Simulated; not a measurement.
# Ga_Al in Al2O3 (R-3c), charge 0, part 2 of 2

Wanted: the geometry of Ga_Al at charge 0 in Al2O3 (R-3c), and the states that it brings. We take a cell of 80 host atoms with 1 Al taken out and 1 Ga put in.

Plane-wave PAW DFT, PBEsol; relaxation and single points of a defect supercell.

So far: The structure; Geometry, PBEsol.

## Step 3: Single point

Level of this step: plane-wave PAW DFT, PBEsol; single point of a neutral defect supercell on the structure relaxed with PBEsol; PAW set soft_1.

The relaxed structure is kept and the sampling changed to a 2×2×2 shifted mesh. This run also reports how far each state near the gap is spread.

The sampling is now a 2×2×2 shifted mesh.

q0.point/input.yaml reads:

```yaml
crystal:
  checkpoint: "../q0.relax.run"
  host: checkpoint
basis:
  ecutwfc: 420
  xc_grid: 2
hamiltonian:
  xc: pbesol
  pseudopotentials: { kind: paw, paw: { folder: soft_1 }, xc_functional: pbe }
kpoints:
  mp_grid: { grid: [2, 2, 2], shift: [0.5, 0.5, 0.5] }
scf:
  occupations: { method: fermi_dirac, width: 0.01 }
  max_iter: 60
output:
  forces: true
  eigenvalues: true
  charged_corrections:
    epsilon: [3.29, 3.29, 3.26]
    static_epsilon: [9.66, 9.66, 11.75]
    defect_position: [0.426023, 0.426023, 0.426023]
  eigenstates: { localisation: true }
  populations: true
  band_densities: [{ bands: [v1, v1] }, { bands: [c1, c1] }]
  write_density: true
  write_potential: true
  volumetric_format: npy
  elf: true
checkpoint:
  read: "../q0.relax.run"
  write: "../q0.point.run"
  compress: false
  write_wavefunctions: false
  write_every: 100000
```

The run is started by

```sh
dft run input.yaml --threads 4 --pin off --max-ram 7536MiB --backend cpu --events-out ev --progress --plain --runs-dir out
```

Numbers of over 12 decimals in the logs are rounded to 6 here.

Output:

```text
[...]
crystal.checkpoint: the structure is that of <dir>, a `relax` run, at its step 4: its result, under pbesol at a charge of 0 e; 80 atoms read, 0 with a starting moment; crystal.structure_sha256 for this input is
[...]
Crystal: 80 atoms, lattice volume = 684.717 Å³
Basis set: ecut = 420 eV, 13355 PW (Γ), exchange–correlation on 144×144×144 points (8 copies of the dense FFT grid, shifted against one another)
Bands: 277, of which v1, the nominal top of the filled ones, is band 197 counted from 1 (196 counted from 0)
Symmetry: 1 space group operations
[...]
k-points: 4 of 8 (time reversal used)
[...]
Stability of the state it starts from, as read at its close in the unpolarized treatment: not read negative (Ritz values of 1 − χ₀K, real part plus size of imaginary part, from 1.1 to 1.6, by its mixing steps under no symmetry)
[...]
iter 1 solved again at ethr=2.02e-7 eV; its pass at ethr=3.10e-3 eV (dr2=7.97e-4 eV) is discarded
[...]
SCF iter   6: F=-47046.764863 eV  HF=-47046.764863 eV  |F-HF|=1.26e-8  |Δ(HF+E_count)|=   4.06e-8  Δρ=2.36e-6  dr2=2.86e-8  ethr=2.54e-11  ⟨swp⟩=8.0  Hψ=5745  notcnv=0
SCF 1 converged in 6 iterations: F = -47046.764863 eV  dr2 = 2.86e-8
[...]
SCF converged after 6 iterations
Free energy (F): -47046.764863 eV
[...]
Internal energy: -47046.764863 eV  (E = F + TS)
E sigma→0 (E₀):  -47046.764863 eV
Fermi energy:    10.663798 eV
[...]
--- Forces (eV/Å), atoms counted from 1 ---
  atom   1  Al     0.00011271     0.00111681     0.00444716
  atom   2  Ga     0.00422039     0.00227648     0.00159260
  [... 15 atoms left out ...]
  atom  18  O      0.00058150    -0.00684517     0.00280102
  [... 1 atom left out ...]
  atom  20  O     -0.01800764    -0.00926414    -0.00309206
  [... 4 atoms left out ...]
  atom  25  O     -0.00550084     0.00343027     0.00090285
  atom  26  O      0.00006307     0.01986897    -0.00096241
  [... 6 atoms left out ...]
  atom  33  Al     0.00961642     0.00434194    -0.00167695
  [... 13 atoms left out ...]
  atom  47  O      0.00166148     0.00226235     0.00406324
  [... 1 atom left out ...]
  atom  49  O      0.01703177    -0.01208026    -0.00056220
  [... 13 atoms left out ...]
  atom  63  Al    -0.00389062    -0.00876814    -0.00482069
  [... 17 atoms left out ...]
  max |Σ_I F_I| component: 1.08e-5 eV/Å
--- Band table (eV) ---
[...]
[... further k-points left out ...]
--- Löwdin populations: 80 sites ---
  site symbol       q [e]
     0     Al      1.7465
     1     Ga     11.9605
  [... 15 atoms left out ...]
    17      O      6.7537
  [... 1 atom left out ...]
    19      O      6.7348
  [... 4 atoms left out ...]
    24      O      6.7536
    25      O      6.7348
  [... 6 atoms left out ...]
    32     Al      1.7430
  [... 13 atoms left out ...]
    46      O      6.7537
  [... 1 atom left out ...]
    48      O      6.7348
  [... 13 atoms left out ...]
    62     Al      1.7430
  [... 17 atoms left out ...]
  spilling = 0.007577 (of n_electrons = 394.000000)
--- Band densities, each state counted as filled ---
  window                                       electrons  max residual (eV)  cut levels
  bands: [v1, v1]                               2.000000             3.3e-9           0
  bands: [c1, c1]                               2.000000             3.6e-4           0
```

Elapsed: 62 s, on 4 threads of Intel Xeon Platinum 8175M at 2.50GHz (Skylake/Cascade Lake), shared host; peak memory 3.6 GiB; 3.8 min of CPU time.

Under PBEsol at a 2×2×2 shifted mesh the largest force component on this structure is 0.02 eV/Å.

From eigenstates.tsv, first k-point; energies on the run's zero. The participation number counts the atoms that a state is spread over, of 80; bands count from 0.

| spin | band | energy (eV) | occupation | participation | largest share on | share |
| --- | --- | --- | --- | --- | --- | --- |
| both | 191 | 7.337 | 2.00 | 36.3 | O58 | 0.05 |
| both | 192 | 7.349 | 2.00 | 44.5 | O56 | 0.03 |
| both | 193 | 7.371 | 2.00 | 46.5 | O47 | 0.03 |
| both | 194 | 7.470 | 2.00 | 27.4 | O59 | 0.07 |
| both | 195 | 7.564 | 2.00 | 46.6 | O18 | 0.04 |
| both | 196 | 7.567 | 2.00 | 50.5 | O9 | 0.03 |
| both | 197 | 13.754 | 0.00 | 49.3 | Ga2 | 0.09 |
| both | 198 | 14.967 | 0.00 | 15.1 | Ga2 | 0.22 |
| both | 199 | 15.609 | 0.00 | 57.9 | Ga2 | 0.07 |
| both | 200 | 16.483 | 0.00 | 68.4 | Ga2 | 0.03 |
| both | 201 | 16.554 | 0.00 | 69.1 | O35 | 0.02 |

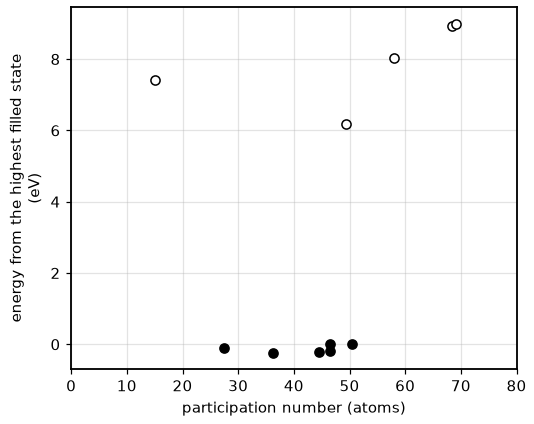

States next to the filling edge at the first k-point: energy against spread. Filled marks are occupied, open marks empty.

Under PBEsol at the first k-point of a 2×2×2 shifted mesh, the highest filled state is spread over 51 of 80 atoms, and the lowest empty one, 6.19 eV above it, is spread over 49 of 80 atoms.

Löwdin populations of the atoms near the centre, and their excess over far atoms of the same element, which can also hold differences between inequivalent host sites (the log counts sites from 0):

| atom | distance from the centre (Å) | electrons | excess |
| --- | --- | --- | --- |
| Ga2 | 0.06 | 11.961 | - |
| O26 | 1.92 | 6.735 | -0.039 |
| O20 | 1.92 | 6.735 | -0.039 |
| O49 | 1.93 | 6.735 | -0.039 |
| O25 | 2.01 | 6.754 | -0.020 |
| O47 | 2.01 | 6.754 | -0.020 |
| O18 | 2.02 | 6.754 | -0.020 |
| Al1 | 2.64 | 1.746 | 0.001 |

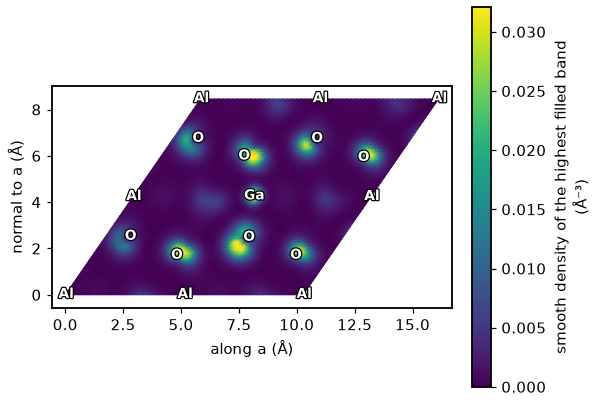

Smooth density of the highest filled band in the ac plane at fractional y = 0.426, through the centre, with atoms of Ga and O and Al within 0.45 Å of it.

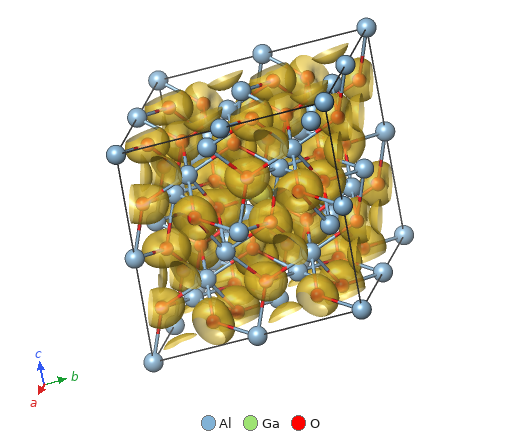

Surface of smooth density of the highest filled band = 0.0062 Å⁻³, which holds about 70 % of the integral of its size. Bonds to atoms that aren't drawn are left out.

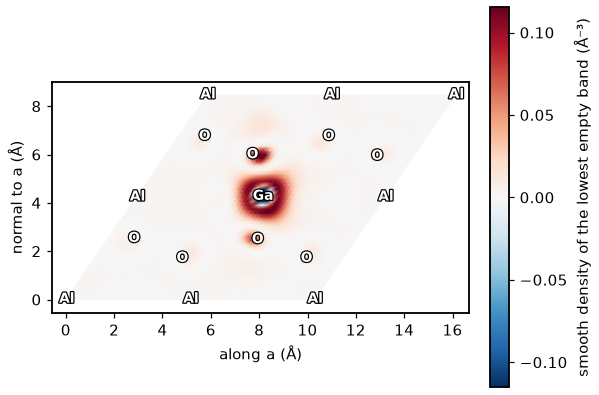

Smooth density of the lowest empty band in the ac plane at fractional y = 0.426, through the centre, with atoms of Ga and O and Al within 0.45 Å of it.

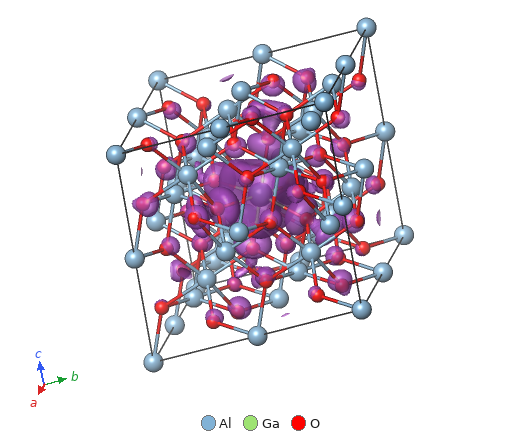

Surfaces of smooth density of the lowest empty band = ±0.013 Å⁻³, which hold about 50 % of the integral of its size. The two colours are the two signs. Bonds to atoms that aren't drawn are left out.

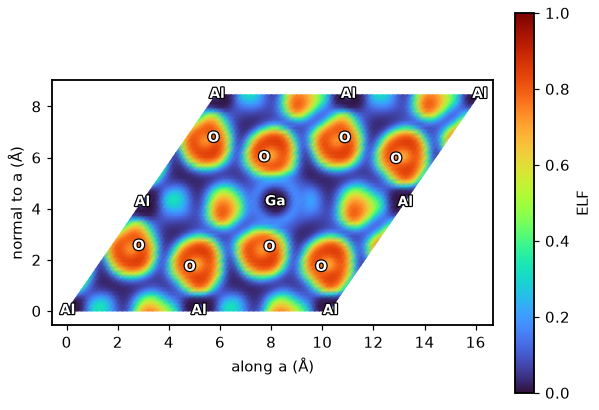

ELF in the ac plane at fractional y = 0.426, through the centre, with atoms of Ga and O and Al within 0.45 Å of it. It is the smooth field of the valence electrons, not physical close to the nuclei.

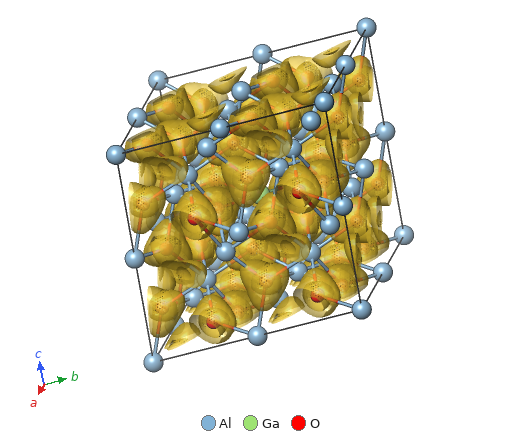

Surface of ELF = 0.79. Bonds to atoms that aren't drawn are left out.

## Step 4: Outcome

- charge: 0
- total moment: none, the run has no spin polarisation
- energy gained in the first finished relaxation of this state as set up: 1.83 eV, from the randomly displaced start
- largest displacement from the ideal sites: 0.06 Å
- neighbours of Ga2: O 1.90, O 1.90, O 1.90, O 2.06, O 2.06, O 2.06 Å
- move of Ga2 off its site: 0.06 Å
- highest filled state at the first k-point: spread over 51 of 80 atoms
- lowest empty state at the first k-point: 6.19 eV above it, spread over 49 of 80 atoms

In words: At charge 0 the cell relaxes by 1.83 eV from its start (a figure that depends in part on that start) in its first finished relaxation; after the last one (PBEsol) atoms stand up to 0.06 Å from the ideal sites; at the first k-point the highest filled state is spread over 51 of 80 atoms and the lowest empty one lies 6.19 eV above it. place-levels (PBEsol) holds charge 0 at 0 μB, and puts (+1/0) at 0.00 eV (with band filling) and (0/−1) at 6.38 eV above the valence top, with a gap of 6.04 eV. The energy fell by 1.825 eV from the randomly displaced start; against the sites as typed, O20 ends farthest off, by 0.06 Å, once the mean shift is taken out. What this leaves open: PBEsol makes the gap too small and tends to spread out bound carriers.

[Logs are printed without paths, hosts, clocks, repeated set-up lines and the standing remarks that a program may print on its own settings, such as how far it seeks lower states.]

[Hosts, paths, dates, database ids (printed as entryN), source tags and the programs' standing remarks are cut or masked in the printed files.]

[A defect's name tells the site on which it was built; relaxed atoms can leave that site.]

[For some hosts the program warned that the k-mesh of the response run may be too coarse for force constants and the static dielectric constant; such warnings are not shown here.]
